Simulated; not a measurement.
# Ta5O: from a guess to a relaxed structure, part 3 of 4

Aim: relax a trial structure of Ta5O and see where it ends.

DFT PBE, scalar-relativistic, plane waves, PAW. The steps go on from the part before.

## (6) Final relaxation

The end of the coarse run is made exact in the group found at a tolerance of 0.06 Å and reduced to its primitive cell.

Contents of input.yaml:

```yaml
crystal:
  lattice:
    - [2.7807649707, 0.0, 0.0]
    - [0.0, 2.7807649707, 0.0]
    - [0.0, 0.0, 12.5072478901]
  atoms:
    - { symbol: Ta, position: [0.5, 0.5, 0.3082042782] }
    - { symbol: Ta, position: [0.5, 0.5, 0.6917957218] }
    - { symbol: Ta, position: [0.0, 0.0, 0.1216560669] }
    - { symbol: Ta, position: [0.0, 0.0, 0.8783439331] }
    - { symbol: Ta, position: [0.0, 0.0, 0.5] }
    - { symbol: O, position: [0.5, 0.5, 0.0] }
basis:
  ecutwfc: 420
kpoints:
  mp_grid: { grid: [14, 14, 4] }
hamiltonian:
  xc: pbe
scf:
  occupations: { method: gaussian, width: 0.1 }
output:
  forces: true
  stress: true
  eigenvalues: true
  write_density: true
  write_potential: true
  elf: true
  volumetric_format: npy
relax:
  adjacent_minimum: "off"
  f_tol: 0.01
  max_steps: 80
  cell: { stress_tol: 0.05 }
```

On the command line:

```
> dft run input.yaml --threads 1 --pin off --max-ram 2560MiB --backend cpu --events-out ev --progress --plain --runs-dir out
```

What it wrote:

```text
Warning: RAYON_NUM_THREADS=1 ignored (pool sized by the plan → 1); use --threads N
Engine: dft, x86_64-unknown-linux-gnu
Pseudopotentials: kind: paw
Pseudopotential: Ta, paw, valence charge 13, recommended cutoff 420 eV (normal), Ta.paw
Pseudopotential: O, paw, valence charge 6, recommended cutoff 420 eV (normal), O.paw
Functional definition: PBE
  parameter kappa = 0.804
  parameter beta = 0.06672455060314922
  exchange = pbe_x(kappa = kappa, mu = beta*pi^2/3)
  correlation = pbe_c(beta = beta)
Crystal: 6 atoms, lattice volume = 96.714 Å³
Basis set: ecut = 420 eV, 1917 PW (Γ), exchange–correlation on 40×40×180 points (8 copies of the dense FFT grid, shifted against one another)
Bands: 43, of which v1, the nominal top of the filled ones, is band 36 counted from 1 (35 counted from 0)
Symmetry: 16 space group operations
Space group: P4/mmm (ITA 123), of the structure as read, at distance tolerance 4.6e-5 Å
k-points: 108 of 784
Non-local potential: Ta, projectors of the file, l = 0: 3, l = 1: 2, l = 2: 2, l = 3: 1
Non-local potential: O, projectors of the file, l = 0: 2, l = 1: 2, l = 2: 1
PAW form: soft (Blöchl's): semilocal exchange-correlation on the pseudo side does not see the compensation charge
PAW one-centre angular grid: Ta, 590 points (default); XC on 64 Gauss nodes
PAW one-centre angular grid: O, 110 points (default); XC on 64 Gauss nodes
Initial density: superposition of atomic densities (neutral atoms: chi_scale 0, normalization atom), corrected by the library's trained network
Initial wavefunctions: pseudopotential atomic-orbital guess
Functional: x = pbe(κ = 0.804, μ = 0.2195149727645171), c = pbe(β = 0.06672455060314922)
SCF iter   1: F=—  HF=-50227.556222 eV  |F-HF|=—  |Δ(HF+E_count)|=         —  Δρ=8.58e-3  dr2=2.05e-1  ethr=1.77e-3  ⟨swp⟩=5.0  Hψ=17814  notcnv=0
preconditioner: auto → Kerker (q_TF=auto, 2.591 Å⁻¹)  [metal: Δε(μ)=0.007 eV  Ē_g=5.944 eV  σ=0.100 eV  W_gap=0.04  n_scr=30 (ndim 8)  ℏωp=21.0 eV  f_vac=0.000  D(μ)=6.27/eV (n_scr^D=76)]
SCF iter   2: F=—  HF=-50227.541339 eV  |F-HF|=—  |Δ(HF+E_count)|=   1.49e-2  Δρ=4.48e-3  dr2=1.83e-2  ethr=2.89e-4  ⟨swp⟩=1.0  Hψ=5510  notcnv=0
SCF iter   3: F=—  HF=-50227.538494 eV  |F-HF|=—  |Δ(HF+E_count)|=   2.85e-3  Δρ=1.78e-3  dr2=4.51e-3  ethr=2.58e-5  ⟨swp⟩=2.3  Hψ=5653  notcnv=0
SCF iter   4: F=—  HF=-50227.537927 eV  |F-HF|=—  |Δ(HF+E_count)|=   5.66e-4  Δρ=6.40e-4  dr2=3.74e-4  ethr=6.35e-6  ⟨swp⟩=2.0  Hψ=5922  notcnv=0
SCF iter   5: F=—  HF=-50227.537864 eV  |F-HF|=—  |Δ(HF+E_count)|=   6.31e-5  Δρ=2.02e-4  dr2=2.41e-5  ethr=5.26e-7  ⟨swp⟩=2.0  Hψ=5826  notcnv=0
SCF iter   6: F=—  HF=-50227.537858 eV  |F-HF|=—  |Δ(HF+E_count)|=   6.76e-6  Δρ=4.29e-5  dr2=4.40e-6  ethr=3.39e-8  ⟨swp⟩=2.0  Hψ=5965  notcnv=0
SCF iter   7: F=—  HF=-50227.537857 eV  |F-HF|=—  |Δ(HF+E_count)|=   3.74e-7  Δρ=1.10e-5  dr2=1.38e-7  ethr=6.19e-9  ⟨swp⟩=1.9  Hψ=5103  notcnv=0
SCF iter   8: F=-50227.537857 eV  HF=-50227.537857 eV  |F-HF|=5.52e-8  |Δ(HF+E_count)|=  9.17e-10  Δρ=2.93e-6  dr2=5.95e-8  ethr=1.41e-10  ⟨swp⟩=13.7  Hψ=29655  notcnv=0
SCF 1 converged in 8 iterations: F = -50227.537857 eV  dr2 = 5.95e-8
relax step   1: F+E_penalty+E_count = -50227.53785715 eV  Δ(F+E_penalty+E_count) = +0.000e0 eV  max|allowed force component| = 1.597e-1 eV/Å  Δτ_max = 0.0000 Å  P = +0.108 GPa  Ω = 96.714 Å³  (8 SCF iters, dr2 threshold 1.00e-7 eV, accepted)
Crystal: 6 atoms, lattice volume = 97.378 Å³
Basis set: ecut = 420 eV, 1943 PW (Γ), exchange–correlation on 40×40×180 points (8 copies of the dense FFT grid, shifted against one another)
Initial density: handed on by an earlier stage of this run
Initial wavefunctions: those handed on with the density
SCF iter   1: F=—  HF=-50227.785509 eV  |F-HF|=—  |Δ(HF+E_count)|=         —  Δρ=2.52e-2  dr2=1.45e1  ethr=3.10e-3  ⟨swp⟩=9.3  Hψ=17099  notcnv=0
preconditioner: auto → Kerker (q_TF=auto, 2.588 Å⁻¹)  [metal: Δε(μ)=0.010 eV  Ē_g=5.857 eV  σ=0.100 eV  W_gap=0.05  n_scr=30 (ndim 8)  ℏωp=20.9 eV  f_vac=0.000  D(μ)=6.37/eV (n_scr^D=76)]
SCF iter   2: F=—  HF=-50227.518556 eV  |F-HF|=—  |Δ(HF+E_count)|=   2.67e-1  Δρ=1.28e-2  dr2=4.09e0  ethr=3.10e-3  ⟨swp⟩=1.0  Hψ=5512  notcnv=0  defer=2
SCF iter   3: F=—  HF=-50227.401135 eV  |F-HF|=—  |Δ(HF+E_count)|=   1.17e-1  Δρ=2.89e-3  dr2=6.94e-2  ethr=3.10e-3  ⟨swp⟩=1.9  Hψ=4708  notcnv=0  defer=2
SCF iter   4: F=—  HF=-50227.397164 eV  |F-HF|=—  |Δ(HF+E_count)|=   3.97e-3  Δρ=1.48e-3  dr2=1.28e-3  ethr=9.77e-5  ⟨swp⟩=1.5  Hψ=5598  notcnv=0  defer=147
SCF iter   5: F=—  HF=-50227.396995 eV  |F-HF|=—  |Δ(HF+E_count)|=   1.69e-4  Δρ=3.36e-4  dr2=2.97e-4  ethr=1.80e-6  ⟨swp⟩=2.0  Hψ=6117  notcnv=0  defer=149
SCF iter   6: F=—  HF=-50227.396965 eV  |F-HF|=—  |Δ(HF+E_count)|=   3.05e-5  Δρ=9.77e-5  dr2=2.95e-5  ethr=4.18e-7  ⟨swp⟩=2.0  Hψ=5402  notcnv=0  defer=149
SCF iter   7: F=—  HF=-50227.396961 eV  |F-HF|=—  |Δ(HF+E_count)|=   3.76e-6  Δρ=2.91e-5  dr2=5.90e-6  ethr=4.15e-8  ⟨swp⟩=1.7  Hψ=4723  notcnv=0  defer=149
SCF iter   8: F=-50227.396960 eV  HF=-50227.396961 eV  |F-HF|=4.36e-7  |Δ(HF+E_count)|=   5.53e-7  Δρ=6.51e-6  dr2=4.60e-7  ethr=8.45e-10  ⟨swp⟩=15.5  Hψ=35554  notcnv=0
the search or the solves at the SCF's close seem to have found levels that the self-consistency loop had missed (the run counts 1). By its estimate they hold under 1e-12 electrons; where the run keeps them, the occupations were computed again with them
SCF 2 converged in 8 iterations: F = -50227.396960 eV  dr2 = 4.60e-7
relax step   2: F+E_penalty+E_count = -50227.39696018 eV  Δ(F+E_penalty+E_count) = +1.409e-1 eV  max|allowed force component| = 1.307e0 eV/Å  Δτ_max = 0.1278 Å  P = +0.040 GPa  Ω = 97.378 Å³  energy of the carried Pulay correction = -7.091e-4 eV  (8 SCF iters, dr2 threshold 6.00e-7 eV, rejected (line search))
Crystal: 6 atoms, lattice volume = 96.898 Å³
SCF iter   1: F=—  HF=-50227.800182 eV  |F-HF|=—  |Δ(HF+E_count)|=         —  Δρ=1.81e-2  dr2=7.13e0  ethr=3.10e-3  ⟨swp⟩=9.3  Hψ=15347  notcnv=0
preconditioner: auto → Kerker (q_TF=auto, 2.590 Å⁻¹)  [metal: Δε(μ)=0.017 eV  Ē_g=5.937 eV  σ=0.100 eV  W_gap=0.10  n_scr=30 (ndim 8)  ℏωp=21.0 eV  f_vac=0.000  D(μ)=4.04/eV (n_scr^D=38)]
SCF iter   2: F=—  HF=-50227.588894 eV  |F-HF|=—  |Δ(HF+E_count)|=   2.11e-1  Δρ=7.41e-3  dr2=1.09e0  ethr=3.10e-3  ⟨swp⟩=1.3  Hψ=5559  notcnv=0  defer=7
SCF iter   3: F=—  HF=-50227.545481 eV  |F-HF|=—  |Δ(HF+E_count)|=   4.34e-2  Δρ=3.31e-3  dr2=2.43e-2  ethr=1.53e-3  ⟨swp⟩=1.9  Hψ=4642  notcnv=0  defer=56
SCF iter   4: F=—  HF=-50227.541307 eV  |F-HF|=—  |Δ(HF+E_count)|=   4.17e-3  Δρ=1.75e-3  dr2=2.41e-2  ethr=3.42e-5  ⟨swp⟩=2.1  Hψ=6089  notcnv=0  defer=113
SCF iter   5: F=—  HF=-50227.540339 eV  |F-HF|=—  |Δ(HF+E_count)|=   9.67e-4  Δρ=4.77e-4  dr2=1.79e-3  ethr=3.40e-5  ⟨swp⟩=1.8  Hψ=4782  notcnv=0  defer=114
SCF iter   6: F=—  HF=-50227.540275 eV  |F-HF|=—  |Δ(HF+E_count)|=   6.48e-5  Δρ=2.47e-4  dr2=2.55e-4  ethr=2.53e-6  ⟨swp⟩=1.7  Hψ=5085  notcnv=0  defer=135
SCF iter   7: F=—  HF=-50227.540265 eV  |F-HF|=—  |Δ(HF+E_count)|=   9.59e-6  Δρ=1.11e-4  dr2=4.38e-5  ethr=3.59e-7  ⟨swp⟩=1.9  Hψ=5354  notcnv=0  defer=153
SCF iter   8: F=—  HF=-50227.540251 eV  |F-HF|=—  |Δ(HF+E_count)|=   1.41e-5  Δρ=3.96e-5  dr2=1.72e-5  ethr=6.18e-8  ⟨swp⟩=1.7  Hψ=4853  notcnv=0  defer=153
SCF iter   9: F=—  HF=-50227.540248 eV  |F-HF|=—  |Δ(HF+E_count)|=   2.78e-6  Δρ=9.95e-6  dr2=1.30e-6  ethr=2.42e-8  ⟨swp⟩=1.1  Hψ=4459  notcnv=0  defer=153
SCF iter  10: F=—  HF=-50227.540248 eV  |F-HF|=—  |Δ(HF+E_count)|=   2.60e-7  Δρ=1.60e-6  dr2=1.86e-8  ethr=1.83e-9  ⟨swp⟩=1.3  Hψ=4567  notcnv=0  defer=179
SCF iter  11: F=—  HF=-50227.540248 eV  |F-HF|=—  |Δ(HF+E_count)|=   2.31e-9  Δρ=3.25e-7  dr2=4.20e-10  ethr=2.62e-11  ⟨swp⟩=2.0  Hψ=5969  notcnv=0  defer=176
SCF iter  12: F=-50227.540248 eV  HF=-50227.540248 eV  |F-HF|=1.46e-11  |Δ(HF+E_count)|=  2.91e-11  Δρ=6.55e-8  dr2=1.30e-11  ethr=1.00e-12  ⟨swp⟩=13.4  Hψ=25130  notcnv=0
SCF 3 converged in 12 iterations: F = -50227.540248 eV  dr2 = 1.30e-11
relax step   3: F+E_penalty+E_count = -50227.54024835 eV  Δ(F+E_penalty+E_count) = -2.391e-3 eV  max|allowed force component| = 1.043e-2 eV/Å  Δτ_max = 0.0146 Å  P = -0.214 GPa  Ω = 96.898 Å³  energy of the carried Pulay correction = -1.971e-4 eV  (12 SCF iters, accepted)
Crystal: 6 atoms, lattice volume = 96.842 Å³
iter 1 solved again at ethr=3.82e-6 eV; its pass at ethr=3.10e-3 eV (dr2=2.71e-3 eV) is discarded
SCF iter   1: F=—  HF=-50227.540477 eV  |F-HF|=—  |Δ(HF+E_count)|=         —  Δρ=3.83e-4  dr2=2.72e-3  ethr=3.82e-6  ⟨swp⟩=1.0  Hψ=17024  notcnv=0
preconditioner: auto → Kerker (q_TF=auto, 2.591 Å⁻¹)  [metal: Δε(μ)=0.002 eV  Ē_g=5.951 eV  σ=0.100 eV  W_gap=0.01  n_scr=30 (ndim 8)  ℏωp=21.0 eV  f_vac=0.000  D(μ)=6.31/eV (n_scr^D=76)]
SCF iter   2: F=—  HF=-50227.540404 eV  |F-HF|=—  |Δ(HF+E_count)|=   7.24e-5  Δρ=1.11e-4  dr2=1.83e-4  ethr=3.82e-6  ⟨swp⟩=1.0  Hψ=4644  notcnv=0
SCF iter   3: F=—  HF=-50227.540384 eV  |F-HF|=—  |Δ(HF+E_count)|=   2.02e-5  Δρ=5.69e-5  dr2=3.68e-5  ethr=2.58e-7  ⟨swp⟩=1.0  Hψ=4644  notcnv=0
SCF iter   4: F=—  HF=-50227.540380 eV  |F-HF|=—  |Δ(HF+E_count)|=   3.58e-6  Δρ=4.47e-5  dr2=1.99e-6  ethr=5.19e-8  ⟨swp⟩=2.0  Hψ=5440  notcnv=0
SCF iter   5: F=—  HF=-50227.540380 eV  |F-HF|=—  |Δ(HF+E_count)|=   3.66e-7  Δρ=1.39e-5  dr2=2.37e-7  ethr=2.66e-10  ⟨swp⟩=11.1  Hψ=32999  notcnv=0
SCF iter   6: F=-50227.540380 eV  HF=-50227.540380 eV  |F-HF|=5.87e-8  |Δ(HF+E_count)|=   2.23e-8  Δρ=4.86e-6  dr2=6.81e-8  ethr=2.66e-10  ⟨swp⟩=8.5  Hψ=27370  notcnv=0
SCF 4 converged in 6 iterations: F = -50227.540380 eV  dr2 = 6.81e-8
relax step   4: F+E_penalty+E_count = -50227.54037999 eV  Δ(F+E_penalty+E_count) = -1.316e-4 eV  max|allowed force component| = 2.665e-3 eV/Å  Δτ_max = 0.0007 Å  P = -0.091 GPa  Ω = 96.842 Å³  energy of the carried Pulay correction = -1.368e-4 eV  (6 SCF iters, dr2 threshold 1.89e-7 eV, accepted)
Crystal: 6 atoms, lattice volume = 96.801 Å³
iter 1 solved again at ethr=1.41e-6 eV; its pass at ethr=3.10e-3 eV (dr2=1.00e-3 eV) is discarded
SCF iter   1: F=—  HF=-50227.540496 eV  |F-HF|=—  |Δ(HF+E_count)|=         —  Δρ=2.36e-4  dr2=1.01e-3  ethr=1.41e-6  ⟨swp⟩=1.0  Hψ=17037  notcnv=0
preconditioner: auto → Kerker (q_TF=auto, 2.591 Å⁻¹)  [metal: Δε(μ)=0.001 eV  Ē_g=5.954 eV  σ=0.100 eV  W_gap=0.00  n_scr=30 (ndim 8)  ℏωp=21.0 eV  f_vac=0.000  D(μ)=6.29/eV (n_scr^D=76)]
SCF iter   2: F=—  HF=-50227.540474 eV  |F-HF|=—  |Δ(HF+E_count)|=   2.15e-5  Δρ=7.33e-5  dr2=6.68e-5  ethr=1.41e-6  ⟨swp⟩=1.0  Hψ=4644  notcnv=0
SCF iter   3: F=—  HF=-50227.540459 eV  |F-HF|=—  |Δ(HF+E_count)|=   1.51e-5  Δρ=3.77e-5  dr2=1.43e-5  ethr=9.41e-8  ⟨swp⟩=1.0  Hψ=4644  notcnv=0
SCF iter   4: F=—  HF=-50227.540456 eV  |F-HF|=—  |Δ(HF+E_count)|=   3.87e-6  Δρ=2.96e-5  dr2=9.32e-7  ethr=2.01e-8  ⟨swp⟩=2.0  Hψ=5501  notcnv=0
SCF iter   5: F=—  HF=-50227.540455 eV  |F-HF|=—  |Δ(HF+E_count)|=   1.65e-7  Δρ=8.65e-6  dr2=1.06e-7  ethr=1.31e-9  ⟨swp⟩=2.0  Hψ=6026  notcnv=0
SCF iter   6: F=-50227.540455 eV  HF=-50227.540455 eV  |F-HF|=2.23e-8  |Δ(HF+E_count)|=   9.13e-9  Δρ=3.13e-6  dr2=2.62e-8  ethr=7.09e-11  ⟨swp⟩=8.7  Hψ=27625  notcnv=0
SCF 5 converged in 6 iterations: F = -50227.540455 eV  dr2 = 2.62e-8
relax step   5: F+E_penalty+E_count = -50227.54045532 eV  Δ(F+E_penalty+E_count) = -7.533e-5 eV  max|allowed force component| = 2.550e-3 eV/Å  Δτ_max = 0.0001 Å  P = -0.004 GPa  Ω = 96.801 Å³  energy of the carried Pulay correction = -9.252e-5 eV  (6 SCF iters, dr2 threshold 5.04e-8 eV, accepted)
Initial wavefunctions: pseudopotential atomic-orbital guess (no wavefunctions were taken with the density)
iter 1 solved again at ethr=1.76e-8 eV; its pass at ethr=3.10e-3 eV (dr2=1.25e-5 eV) is discarded
SCF iter   1: F=—  HF=-50227.540539 eV  |F-HF|=—  |Δ(HF+E_count)|=         —  Δρ=2.20e-5  dr2=4.49e-8  ethr=1.76e-8  ⟨swp⟩=3.7  Hψ=31807  notcnv=0
preconditioner: auto → Kerker (q_TF=auto, 2.591 Å⁻¹)  [metal: Δε(μ)=0.002 eV  Ē_g=5.955 eV  σ=0.100 eV  W_gap=0.01  n_scr=30 (ndim 8)  ℏωp=21.0 eV  f_vac=0.000  D(μ)=6.29/eV (n_scr^D=76)]
SCF iter   2: F=—  HF=-50227.540528 eV  |F-HF|=—  |Δ(HF+E_count)|=   1.02e-5  Δρ=1.12e-5  dr2=8.03e-9  ethr=6.32e-11  ⟨swp⟩=2.1  Hψ=6706  notcnv=0
SCF iter   3: F=—  HF=-50227.540528 eV  |F-HF|=—  |Δ(HF+E_count)|=   1.77e-7  Δρ=4.44e-6  dr2=1.36e-9  ethr=1.13e-11  ⟨swp⟩=2.0  Hψ=5584  notcnv=0
SCF iter   4: F=—  HF=-50227.540529 eV  |F-HF|=—  |Δ(HF+E_count)|=   3.14e-8  Δρ=3.87e-7  dr2=2.53e-10  ethr=1.91e-12  ⟨swp⟩=2.0  Hψ=5970  notcnv=0
SCF iter   5: F=-50227.540529 eV  HF=-50227.540529 eV  |F-HF|=2.91e-11  |Δ(HF+E_count)|=  2.91e-11  Δρ=1.95e-7  dr2=2.37e-11  ethr=1.00e-12  ⟨swp⟩=7.4  Hψ=21422  notcnv=0
SCF 6 converged in 5 iterations: F = -50227.540529 eV  dr2 = 2.37e-11
relax step   6: F+E_penalty+E_count = -50227.54052851 eV  Δ(F+E_penalty+E_count) = -7.319e-5 eV  max|allowed force component| = 2.580e-3 eV/Å  Δτ_max = 0.0000 Å  P = -0.002 GPa  Ω = 96.801 Å³  stress off target by 2.51e-2 GPa  SCF on the basis re-selected at this cell (its energy is not comparable with the rows above)  (5 SCF iters)
basis re-selected at this cell: Δ(F+E_penalty+E_count) = -7.319e-5 eV, ΔP = +0.002 GPa vs the last step (what re-selecting the basis moved, of the pressure what is left beyond the Pulay correction that the steps carried, after the strain that the cell walked since its last selection, with what the two solves' SCF thresholds leave and, on support functions, any second-order correction that the steps lacked; it is no measure of the basis error at this ecutwfc). This SCF's stress stands 2.51e-2 GPa from its target on what of the cell is left free (relax.cell.stress_tol is 5.00e-2 GPa) and its largest allowed force component is 2.58e-3 eV/Å (relax.f_tol is 1.00e-2 eV/Å): within both
SCF converged after 5 iterations
Free energy (F): -50227.540529 eV
Harris-Foulkes:  -50227.540529 eV  (|F-HF|=2.91e-11)
Internal energy: -50227.509069 eV  (E = F + TS)
E sigma→0 (E₀):  -50227.524799 eV
Entropy (-TS):   -0.031460 eV (-5.243 meV/atom)
Fermi energy:    18.520154 eV
--- Per-component energies (eV) ---
  E_band       = -511.851620
  E_kinetic    = 2003.885806
  E_local      = -3075.936748  (includes V_loc(G=0)·N_el)
  E_nonlocal   = 121.978546
  E_hartree    = 1075.823157
  E_xc         = -1165.670769
  E_vxc        = -1113.921652  (∫ρ·V_xc dr)
  E_paw        = -42140.464114  (= ΣΔE_a)
  E_vpaw       = -599.506955  (= ΣTr[D̂ρ^β])
  E_aug_tail   = 0.003067  (compensation charges beyond the density's cutoff)
  E_ewald      = -7047.128013
  E_smearing   = -0.031460  (= −TS)
  E_closure    = -0.000000  (closes the sum)
  Σ components = -50227.540529   (vs F -50227.540529, Δ=0.00e0)
--- Forces (eV/Å), atoms counted from 1 ---
  atom   1  Ta     0.00000000     0.00000000     0.00093376
  atom   2  Ta     0.00000000     0.00000000    -0.00093376
  atom   3  Ta     0.00000000     0.00000000    -0.00258012
  atom   4  Ta     0.00000000     0.00000000     0.00258012
  atom   5  Ta    -0.00000000    -0.00000000     0.00000000
  atom   6  O     -0.00000000     0.00000000     0.00000000
  max |Σ_I F_I| component: 3.73e-29 eV/Å
--- Stress (GPa, compression-positive) ---
       -0.015529       0.000000       0.000000
        0.000000      -0.015529       0.000000
        0.000000       0.000000       0.025100
  P = ⅓ Tr σ = -0.0020 GPa (-0.020 kbar)
--- Band table (eV; the first three rows and the last of 108) ---
  k-point 0: bands = ["-49.5949", "-49.5825", "-48.7554", "-48.7472", "-48.6810", "-16.4233", "-16.1647", "-15.6156", "-15.6156", "-15.5937", "-15.5937", "-15.5194", "-15.2725", "-14.9764", "-14.8063", "-14.8063", "-14.7687", "-14.7687", "-14.6731", "-14.6731", "-2.1066", "9.9775", "10.9792", "12.5768", "13.3482", "13.8062", "13.8062", "14.0835", "15.1931", "15.4940", "16.0524", "16.4761", "16.8083", "17.0994", "17.3320", "18.6718", "19.2689", "19.5740", "20.5083", "20.5083", "21.0780", "21.0780", "21.4900"]
  k-point 1: bands = ["-49.5949", "-49.5825", "-48.7554", "-48.7472", "-48.6810", "-16.4245", "-16.1619", "-15.6156", "-15.6156", "-15.5938", "-15.5938", "-15.5276", "-15.2631", "-14.9794", "-14.8063", "-14.8063", "-14.7687", "-14.7687", "-14.6730", "-14.6730", "-2.1066", "9.9419", "11.1320", "12.2613", "13.5787", "13.8062", "13.8062", "14.0814", "15.2111", "15.4514", "16.1056", "16.4349", "16.7596", "17.2365", "17.3525", "18.5756", "18.8928", "19.8344", "20.5378", "20.5378", "21.0110", "21.0110", "21.6467"]
  k-point 2: bands = ["-49.5949", "-49.5825", "-48.7554", "-48.7472", "-48.6810", "-16.4256", "-16.1590", "-15.6156", "-15.6156", "-15.5938", "-15.5938", "-15.5353", "-15.2540", "-14.9825", "-14.8063", "-14.8063", "-14.7688", "-14.7688", "-14.6730", "-14.6730", "-2.1066", "9.9108", "11.3541", "11.9387", "13.7473", "13.8060", "13.8060", "14.0743", "15.2354", "15.4057", "16.1608", "16.4119", "16.7077", "17.3708", "17.3728", "18.5116", "18.6075", "19.9616", "20.5752", "20.5752", "20.9403", "20.9403", "21.8009"]
  k-point 107: bands = ["-49.4497", "-49.4384", "-48.6040", "-48.6040", "-48.5458", "-16.5337", "-16.5337", "-16.4985", "-16.4985", "-16.0828", "-15.8653", "-15.7452", "-15.7452", "-15.6625", "-15.6625", "-15.5254", "-15.5254", "-15.0793", "-15.0779", "-15.0153", "-1.0973", "10.8537", "10.8537", "11.2529", "14.4966", "14.7169", "14.7972", "15.2985", "15.8982", "15.8982", "16.3892", "16.3892", "18.0077", "18.4680", "18.5013", "18.5013", "19.8829", "19.8829", "20.9612", "21.4017", "23.0953", "23.0953", "23.3802"]
--- Relaxed structure (5 steps of the walk, 4 accepted, 1 SCFs on fresh bases) ---
  F+E_penalty+E_count = -50227.54052851 eV   max|allowed force component| = 2.580e-3 eV/Å   (the final SCF, on the basis selected at the relaxed cell)
  cell:  # Å, volume = 96.8006 Å³
    - [2.7784474399885424, -7.292134635224424e-36, 0.0]
    - [-7.292134635224424e-36, 2.7784474399885424, 0.0]
    - [0.0, 0.0, 12.539309744577647]
  atoms:
    - { symbol: Ta, position: [0.49999999999999994, 0.49999999999999994, 0.3070430515134677] }
    - { symbol: Ta, position: [0.49999999999999994, 0.49999999999999994, 0.6929569484865323] }
    - { symbol: Ta, position: [1.1847527096384816e-35, 3.336696499076979e-36, 0.12168737881190726] }
    - { symbol: Ta, position: [3.7312383148462155e-36, 4.4188683366154596e-36, 0.8783126211880927] }
    - { symbol: Ta, position: [-2.964699929923127e-36, 9.018098646154e-38, 0.49999999999999994] }
    - { symbol: O, position: [0.49999999999999994, 0.49999999999999994, -7.223825883548256e-22] }
```

Run time: 6.6 min. Hardware: 1 thread of AMD EPYC (Zen 3), shared host; peak memory 0.61 GiB.

The steps of the relaxation:

| step | energy from step 1 (eV/cell) | largest force component (eV/Å) | pressure (GPa) | volume (Å³) |
| --- | --- | --- | --- | --- |
| 1 | 0.0000 | 0.1597 | 0.11 | 96.71 |
| 2 | 0.1409 | 1.3071 | 0.04 | 97.38 |
| 3 | -0.0024 | 0.0104 | -0.21 | 96.90 |
| 4 | -0.0025 | 0.0027 | -0.09 | 96.84 |
| 5 | -0.0026 | 0.0026 | 0.00 | 96.80 |
| 6 | -0.0027 | 0.0026 | 0.00 | 96.80 |

Step 1 is the start. Step 6 repeats the geometry before it on a plane-wave basis chosen anew for that cell, so its energy need not be comparable with the rows above. Step 2 was tried and not accepted.

|  | before | after | change |
| --- | --- | --- | --- |
| a (Å) | 2.781 | 2.778 | -0.1 % |
| b (Å) | 2.781 | 2.778 | -0.1 % |
| c (Å) | 12.507 | 12.539 | +0.3 % |
| volume (Å³/atom) | 16.12 | 16.13 | +0.1 % |
| shortest distance (Å) | 2.486 | 2.488 | +0.1 % |
| space group (0.01 Å) | P4/mmm | P4/mmm | same |

The run keeps the 16 symmetry operations of the start, so it could not have lowered the symmetry.

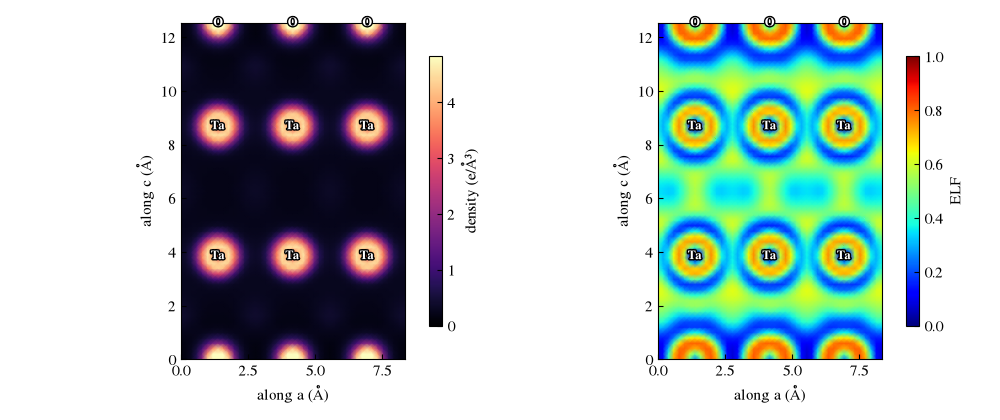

Density (left) and ELF (right) in a lattice plane of the grid's cell (edges 2.78 and 12.54 Å, at 0.500 of the third edge), which holds Ta and O. Only atoms in the plane are labelled; the density scale stops at 4.82 e/Å³. Both are smooth fields of the valence electrons: close to the nuclei they are not physical.

Outside the cores ELF peaks at 0.82 in the shell around O, 0.6 Å from O; 0.63 between the atoms, 1.7 Å from Ta; 0.54 beside Ta, off the lines to its neighbours, 1.7 Å from Ta.

[end of part 3 of 4]
